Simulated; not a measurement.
Geometry relaxation of ZnSiH5Cl

ZnSiH5Cl, computed with RKS PBE0-D4/def2-SVP.

The input holds or restrains some coordinates. Figures and captions count atoms from 1; the log counts them from 0 in places.

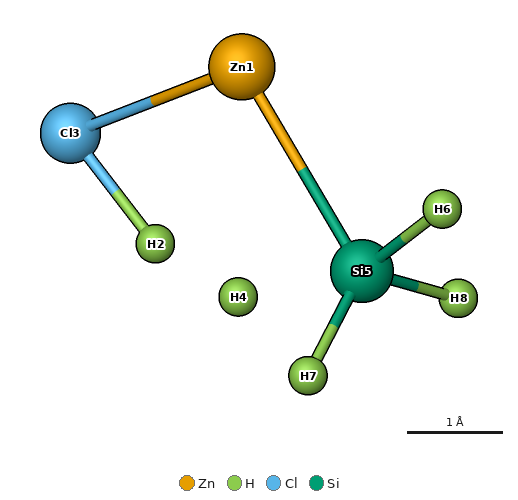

Fig. 1: The structure as given in the input (ball-and-stick view, seen at a tilt; atoms are numbered from 1 in the order of the input). Sticks mark near contacts.

**Input file**
```yaml
crystal:
  periodic: [false, false, false]
  atoms:
    - {symbol: Zn, position_ang: [-1.801500, -0.415300, 0.317200]}
    - {symbol: H, position_ang: [0.207800, -1.649500, -0.771000]}
    - {symbol: Cl, position_ang: [-0.903700, -2.647700, -0.899800]}
    - {symbol: H, position_ang: [0.699200, -0.633800, -0.463000]}
    - {symbol: Si, position_ang: [0.291300, 0.961000, 0.339900]}
    - {symbol: H, position_ang: [-0.467900, 2.039400, 1.045200]}
    - {symbol: H, position_ang: [1.333400, 0.692300, 1.333900]}
    - {symbol: H, position_ang: [0.641500, 1.653600, -0.902400]}
basis:
  gaussian: {orbitals: def2-SVP}
hamiltonian: {xc: pbe0, dispersion: d4}
relax: {f_tol: 0.04, max_steps: 150, escape_saddle: false, constraints: [{distance: [0, 4]}, {distance: [1, 3]}, {distance: [0, 1]}, {distance: [3, 4]}]}
```

Machine: 4 threads of AMD EPYC, 180 GiB of memory available, shared host.

Command:
```bash
dft run in.yaml --threads 4 --pin off --events-out ev --progress --plain --max-ram 9574MiB
```

**What the program printed**
```
Functional definition: PBE0
  name "PBE0"
  cite "Adamo & Barone, J. Chem. Phys. 110, 6158 (1999) doi:10.1063/1.478522"
  cite "Perdew, Burke & Ernzerhof, Phys. Rev. Lett. 77, 3865 (1996) doi:10.1103/PhysRevLett.77.3865"
  parent pbe
  parameter a = 0.25
  parameter kappa = 0.804
  parameter beta = 0.06672455060314922
  exchange = (1 - a)*pbe_x(kappa = kappa, mu = beta*pi^2/3) + a*exact_x
  correlation = pbe_c(beta = beta)
932 factors; integrals over basis functions are off by at most 3.9e-4 eV
mean field evaluation 1: about -68869.3739 eV, gradient 2.6e1 eV
mean field evaluation 2: about -68867.7977 eV, gradient 3.9e1 eV
mean field evaluation 4: about -68871.5194 eV, gradient 1.1e0 eV
mean field evaluation 8: about -68871.5484 eV, gradient 3.9e-2 eV
mean field evaluation 16: about -68871.5484 eV, gradient 1.9e-5 eV
mean field -68871.54836201 eV, -2530.9827194919 hartree, gradient 1.9e-5 eV, S^2 0.000000; 0 other end points of the search recorded, 0 dependent functions left out
the calculation of the forces begins
reference -68871.54839356 eV, -2530.9827206512 hartree; 33, 33 occupied and 59, 59 virtual orbitals, 932 factors
relax step   1: F+E_penalty+E_count = -68871.70083729 eV  Δ(F+E_penalty+E_count) = +0.000e0 eV  max|allowed force component| = 5.507e-1 eV/Å  Δτ_max = 0.0000 Å  (27 SCF iters, accepted)
  distance Zn 0 - Si 4 held at 2.504901 Å   reaction = +4.3255e-2 eV/Å
  distance H 1 - H 3 held at 1.169609 Å   reaction = +3.3489e-1 eV/Å
  distance Zn 0 - H 1 held at 2.597059 Å   reaction = +4.5553e-1 eV/Å
  distance H 3 - Si 4 held at 1.831507 Å   reaction = +3.1073e-1 eV/Å
these checks for a lower state are left out or cut short: starts, cluster_reference, orbital_swaps, neighbouring_geometries, increment
932 factors; integrals over basis functions are off by at most 4.4e-4 eV
mean field -68871.59383292 eV, -2530.9843905169 hartree, gradient 1.2e-5 eV, S^2 0.000000; 0 other end points of the search recorded, 0 dependent functions left out
the calculation of the forces begins
reference -68871.59386458 eV, -2530.9843916804 hartree; 33, 33 occupied and 59, 59 virtual orbitals, 932 factors
relax step   2: F+E_penalty+E_count = -68871.74611932 eV  Δ(F+E_penalty+E_count) = -4.528e-2 eV  max|allowed force component| = 1.847e-1 eV/Å  Δτ_max = 0.1425 Å  (31 SCF iters, accepted)
  distance Zn 0 - Si 4 held at 2.504901 Å   reaction = -1.2933e-1 eV/Å
  distance H 1 - H 3 held at 1.169609 Å   reaction = +2.8254e-1 eV/Å
  distance Zn 0 - H 1 held at 2.597059 Å   reaction = +5.2412e-1 eV/Å
  distance H 3 - Si 4 held at 1.831507 Å   reaction = +3.0502e-1 eV/Å
these checks for a lower state are left out or cut short: starts, cluster_reference, orbital_swaps, neighbouring_geometries, increment
932 factors; integrals over basis functions are off by at most 4.4e-4 eV
mean field -68871.60143360 eV, -2530.9846698366 hartree, gradient 1.3e-5 eV, S^2 0.000000; 0 other end points of the search recorded, 0 dependent functions left out
the calculation of the forces begins
reference -68871.60146521 eV, -2530.9846709985 hartree; 33, 33 occupied and 59, 59 virtual orbitals, 932 factors
relax step   3: F+E_penalty+E_count = -68871.75399148 eV  Δ(F+E_penalty+E_count) = -7.872e-3 eV  max|allowed force component| = 1.135e-1 eV/Å  Δτ_max = 0.0536 Å  (32 SCF iters, accepted)
  distance Zn 0 - Si 4 held at 2.504901 Å   reaction = -2.1239e-1 eV/Å
  distance H 1 - H 3 held at 1.169609 Å   reaction = +3.6966e-1 eV/Å
  distance Zn 0 - H 1 held at 2.597059 Å   reaction = +5.2115e-1 eV/Å
  distance H 3 - Si 4 held at 1.831507 Å   reaction = +3.5785e-1 eV/Å
these checks for a lower state are left out or cut short: starts, cluster_reference, orbital_swaps, neighbouring_geometries, increment
932 factors; integrals over basis functions are off by at most 4.4e-4 eV
mean field evaluation 32: about -68871.6023 eV, gradient 4.2e-1 eV
mean field -68871.60281099 eV, -2530.9847204548 hartree, gradient 1.7e-5 eV, S^2 0.000000; 0 other end points of the search recorded, 0 dependent functions left out
the calculation of the forces begins
reference -68871.60284262 eV, -2530.9847216171 hartree; 33, 33 occupied and 59, 59 virtual orbitals, 932 factors
relax step   4: F+E_penalty+E_count = -68871.75538753 eV  Δ(F+E_penalty+E_count) = -1.396e-3 eV  max|allowed force component| = 7.366e-2 eV/Å  Δτ_max = 0.0055 Å  (26 SCF iters, accepted)
  distance Zn 0 - Si 4 held at 2.504901 Å   reaction = -2.5079e-1 eV/Å
  distance H 1 - H 3 held at 1.169609 Å   reaction = +3.6054e-1 eV/Å
  distance Zn 0 - H 1 held at 2.597059 Å   reaction = +5.0412e-1 eV/Å
  distance H 3 - Si 4 held at 1.831507 Å   reaction = +4.1273e-1 eV/Å
these checks for a lower state are left out or cut short: starts, cluster_reference, orbital_swaps, neighbouring_geometries, increment
932 factors; integrals over basis functions are off by at most 4.3e-4 eV
mean field -68871.60392336 eV, -2530.9847613338 hartree, gradient 1.1e-5 eV, S^2 0.000000; 0 other end points of the search recorded, 0 dependent functions left out
the calculation of the forces begins
reference -68871.60395502 eV, -2530.9847624971 hartree; 33, 33 occupied and 59, 59 virtual orbitals, 932 factors
relax step   5: F+E_penalty+E_count = -68871.75646082 eV  Δ(F+E_penalty+E_count) = -1.073e-3 eV  max|allowed force component| = 3.139e-2 eV/Å  Δτ_max = 0.0076 Å  (26 SCF iters, accepted)
```

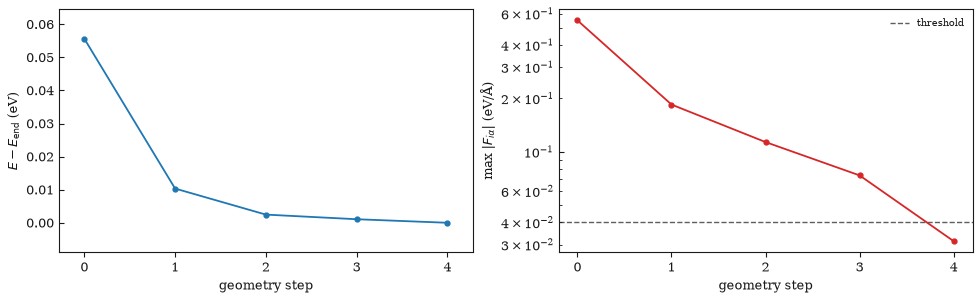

Fig. 2: Progress of the restrained relaxation, step by step (the first geometry is step 0 here and step 1 in the log).

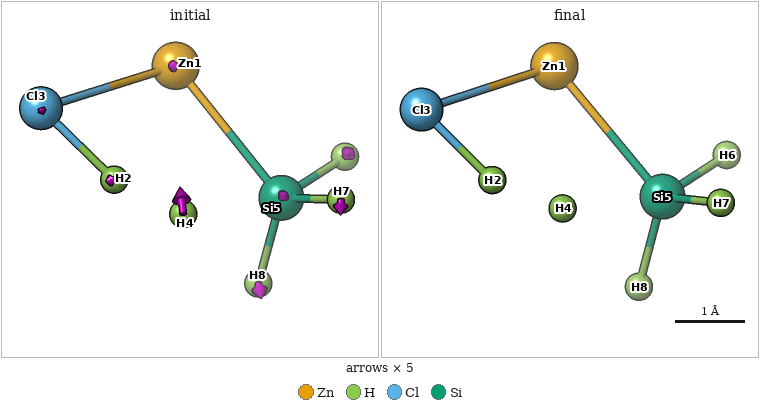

Fig. 3: Before (left) and after (right) the restrained relaxation, at one scale (ball-and-stick view, seen at a tilt). The pink arrows give the displacements, magnified 5 times. H4 moves most after the best rigid fit: 0.096 Å. Largest moves by element: H 0.096 Å, Si 0.035 Å, Zn 0.033 Å, Cl 0.022 Å. Among the contacts that change: H2–Cl3 1.499 → 1.465 Å, Si5–H7 1.465 → 1.497 Å, Zn1–Cl3 2.696 → 2.667 Å, Si5–H6 1.496 → 1.513 Å. Among the angles that change: H7–Si5–H8 119.5° → 114.5°, H6–Si5–H7 100.0° → 102.7°. The energy falls by 0.056 eV in 4 geometry steps. Largest force component: 0.55 eV/Å at the start, 0.031 eV/Å at the end. (Atoms are counted from 1 in the order of the input.)

```
  distance Zn 0 - Si 4 held at 2.504901 Å   reaction = -2.8993e-1 eV/Å
  distance H 1 - H 3 held at 1.169609 Å   reaction = +3.2747e-1 eV/Å
  distance Zn 0 - H 1 held at 2.597059 Å   reaction = +4.6763e-1 eV/Å
  distance H 3 - Si 4 held at 1.831507 Å   reaction = +4.9426e-1 eV/Å
932 factors; integrals over basis functions are off by at most 4.3e-4 eV
mean field -68871.60392336 eV, -2530.9847613338 hartree, gradient 1.1e-5 eV, S^2 0.000000; 1 other end points of the search recorded, 0 dependent functions left out
the calculation of the forces begins
reference -68871.60395502 eV, -2530.9847624971 hartree; 33, 33 occupied and 59, 59 virtual orbitals, 932 factors
Total energy: -68871.75649247 eV, -2530.9903681451 hartree
Atom 0 at    -1.788585    -0.445105     0.310264 Å, force     0.125010    -0.356008    -0.188343 eV/Å
Atom 1 at     0.215765    -1.678482    -0.787952 Å, force    -0.274503     0.512483     0.301912 eV/Å
Atom 2 at    -0.883545    -2.639709    -0.904935 Å, force     0.023974    -0.020661    -0.016379 eV/Å
Atom 3 at     0.607412    -0.634320    -0.435356 Å, force    -0.204471     0.137348     0.112198 eV/Å
Atom 4 at     0.268764     0.983147     0.354285 Å, force     0.353153    -0.269976    -0.215003 eV/Å
Atom 5 at    -0.501893     2.073339     1.066051 Å, force    -0.022335     0.001025     0.006559 eV/Å
Atom 6 at     1.381844     0.690320     1.311178 Å, force    -0.002249     0.000323    -0.005034 eV/Å
Atom 7 at     0.700337     1.650810    -0.913536 Å, force     0.001420    -0.004533     0.004091 eV/Å
Dipole moment:    -0.425638     0.084529     0.157290 e Å
```

**Trajectory as extended XYZ (Å, eV, eV/Å), 5 frames, from step=1 to step=5**
```
8
Properties=species:S:1:pos:R:3:forces:R:3 step=1 energy=-68871.70084
Zn   -1.8015   -0.4153    0.3172    0.2022  -0.4569  -0.2468
H     0.2078   -1.6495   -0.7710   -0.3081   0.3690   0.2461
Cl   -0.9037   -2.6477   -0.8998    0.2345   0.3566   0.0884
H     0.6992   -0.6338   -0.4630   -0.4501  -0.1095   0.0828
Si    0.2913    0.9610    0.3399   -0.2590  -0.3994  -0.0967
H    -0.4679    2.0394    1.0452   -0.2789   0.2315   0.1843
H     1.3334    0.6923    1.3339    0.5507  -0.1724   0.2629
H     0.6415    1.6536   -0.9024    0.3086   0.1811  -0.5210
8
Properties=species:S:1:pos:R:3:forces:R:3 step=2 energy=-68871.74612
Zn   -1.7631   -0.4466    0.2983    0.1134  -0.3741  -0.1936
H     0.2367   -1.6899   -0.7970   -0.4657   0.5150   0.3578
Cl   -0.8939   -2.6571   -0.9084    0.1834   0.1459   0.0115
H     0.5637   -0.6324   -0.4189   -0.0562  -0.0083  -0.0046
Si    0.2798    1.0016    0.3581   -0.0003  -0.2898  -0.1088
H    -0.5053    2.0856    1.0745    0.0892  -0.0320  -0.0394
H     1.3836    0.6864    1.3082    0.0847   0.0023   0.0508
H     0.6986    1.6524   -0.9148    0.0515   0.0411  -0.0738
8
Properties=species:S:1:pos:R:3:forces:R:3 step=3 energy=-68871.75399
Zn   -1.7850   -0.4461    0.3051    0.1812  -0.3792  -0.2126
H     0.2265   -1.6734   -0.7867   -0.3477   0.5434   0.3321
Cl   -0.8942   -2.6422   -0.9020    0.1135   0.0985   0.0118
H     0.6145   -0.6276   -0.4350   -0.2336  -0.0548   0.0387
Si    0.2685    0.9874    0.3563    0.2114  -0.2306  -0.1560
H    -0.5049    2.0791    1.0717    0.0412  -0.0277  -0.0261
H     1.3794    0.6806    1.3078    0.0214   0.0175   0.0237
H     0.6953    1.6423   -0.9171    0.0125   0.0329  -0.0115
8
Properties=species:S:1:pos:R:3:forces:R:3 step=4 energy=-68871.75539
Zn   -1.7874   -0.4479    0.3064    0.1681  -0.3629  -0.2023
H     0.2228   -1.6756   -0.7876   -0.3169   0.5397   0.3238
Cl   -0.8907   -2.6401   -0.9024    0.0737   0.0421  -0.0024
H     0.6131   -0.6307   -0.4357   -0.2249   0.0158   0.0662
Si    0.2670    0.9844    0.3554    0.2920  -0.2363  -0.1829
H    -0.5002    2.0779    1.0690   -0.0062  -0.0099  -0.0040
H     1.3793    0.6855    1.3100    0.0077   0.0039   0.0044
H     0.6962    1.6467   -0.9151    0.0065   0.0075  -0.0027
8
Properties=species:S:1:pos:R:3:forces:R:3 step=5 energy=-68871.75646
Zn   -1.7886   -0.4451    0.3103    0.1250  -0.3560  -0.1883
H     0.2158   -1.6785   -0.7880   -0.2745   0.5125   0.3019
Cl   -0.8835   -2.6397   -0.9049    0.0240  -0.0207  -0.0164
H     0.6074   -0.6343   -0.4354   -0.2045   0.1373   0.1122
Si    0.2688    0.9831    0.3543    0.3532  -0.2700  -0.2150
H    -0.5019    2.0733    1.0661   -0.0223   0.0010   0.0066
H     1.3818    0.6903    1.3112   -0.0022   0.0003  -0.0050
H     0.7003    1.6508   -0.9135    0.0014  -0.0045   0.0041
```

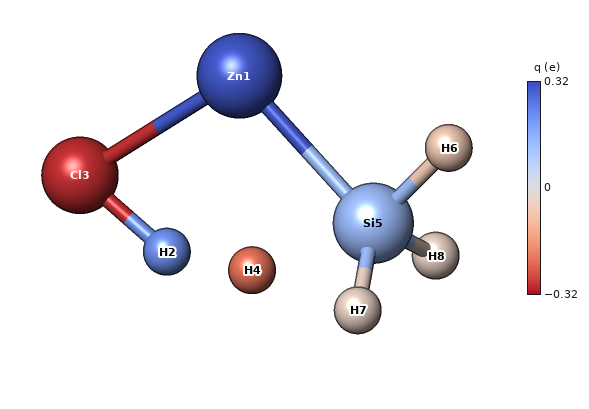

Fig. 4: Mulliken charges, as the colour of each atom (ball-and-stick view, seen at a tilt; atoms are numbered from 1 in the order of the input). By element: Zn +0.30, H −0.21 to +0.21, Cl −0.29 and Si +0.13 e.

**Key numbers**

| quantity | value |
| --- | --- |
| outcome | converged under the restraints of the input |
| total energy | −68871.7565 eV |
| mean-field energy | −68871.6040 eV |
| dispersion energy | −0.1525 eV |
| SCF solution under orbital rotations | stable |
| largest force (length of the vector) at the end, held atoms and coordinates included | 0.655 eV/Å |
| dipole moment | 2.22 D |
| wall time | 27 s (CPU time 62 s) |
| peak memory | 0.21 GiB |
